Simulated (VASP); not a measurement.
SiO$_{2}$

Input

```
ALGO = Normal
EDIFF = 1E-7
ENCUT = 520
GGA = PE
HFSCREEN = 0.2
ISIF = 2
ISMEAR = 0
ISTART = 1
LASPH = T
LCHARG = T
LELF = T
LHFCALC = T
LREAL = F
LVHAR = T
LWAVE = F
NBANDS = 44
NELM = 80
PREC = Accurate
PRECFOCK = Fast
SIGMA = 0.02
```

Command:

```sh
cat potpaw_PBE.64/Si/POTCAR potpaw_PBE.64/O/POTCAR > POTCAR
cp INCAR.step1 INCAR
mpirun -np 1 vasp_std > vasp.out
cp INCAR.step2 INCAR
mpirun -np 1 vasp_std > vasp.out
```

Below, planes, directions and counts refer to the conventional cell (a = 5.03 Å, b = 5.03 Å, c = 7.01 Å, α = 90.00°, β = 90.00°, γ = 90.00°).

Space group P4₁2₁2; computed pressure about −3 GPa in this cell.

All numbers below come from Kohn-Sham DFT of a periodic cell, HSE06, VASP PAW PBE potentials, recommended in VASP.

The density is the valence pseudo-density of a PAW calculation; it isn't the true density close to the nuclei.

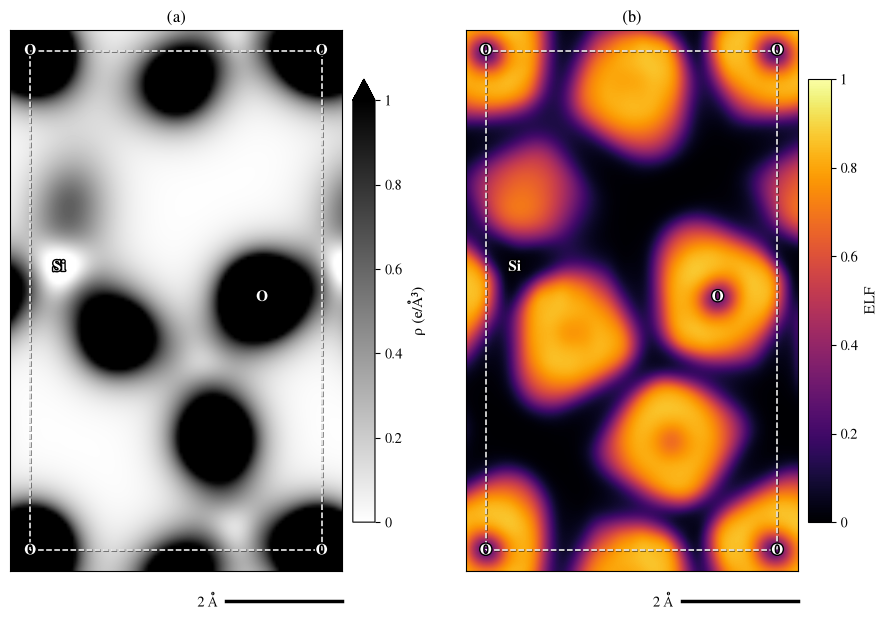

Figure 1. (a) valence charge density (pseudo); (b) ELF on the (101̄) plane of the conventional cell.

Interpret the plot.

Answer. The section cuts through Si and O sites.
Atoms just off the plane (Si, 0.4 Å away and O, 0.4 Å away) can leave unmarked features too.
Between the atoms the lowest density in this plane is 0.006 e/Å³.
The ELF also peaks beside O, away from the bonds: lone-pair regions.

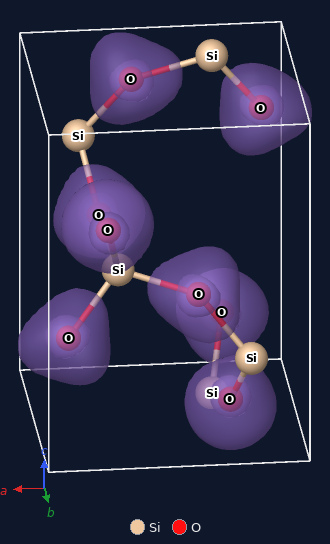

Figure 2. Isosurface of the electron localisation function at 0.75 (purple), seen at an oblique angle. Only the valence region is drawn (cores and ρ < 0.01 e/Å³ removed). Sticks mark near contacts.

Identify the bonds, lone pairs and shells in this picture.

Answer. At this value the surface marks out eight regions on O in which the atom's valence shell and bonds are merged, counted in one cell of 12 atoms. Any copies at cell faces, edges or corners count once. Along the contacts the grid gives the following. Si–O (1.62 Å): the ELF peaks at about 0.85 between the atoms; a short, strongly polar bond.

Metal or insulator at this level of theory?

Answer. It is gapped, with a Kohn–Sham gap of 7.4 eV on the k-point mesh, an upper bound to the gap of this method.

Timing: the HSE06 single point behind this (12 atoms in its input) took 3 h of wall time on one MPI rank of AMD EPYC 7R13 (Zen 3). The host was shared with other jobs.
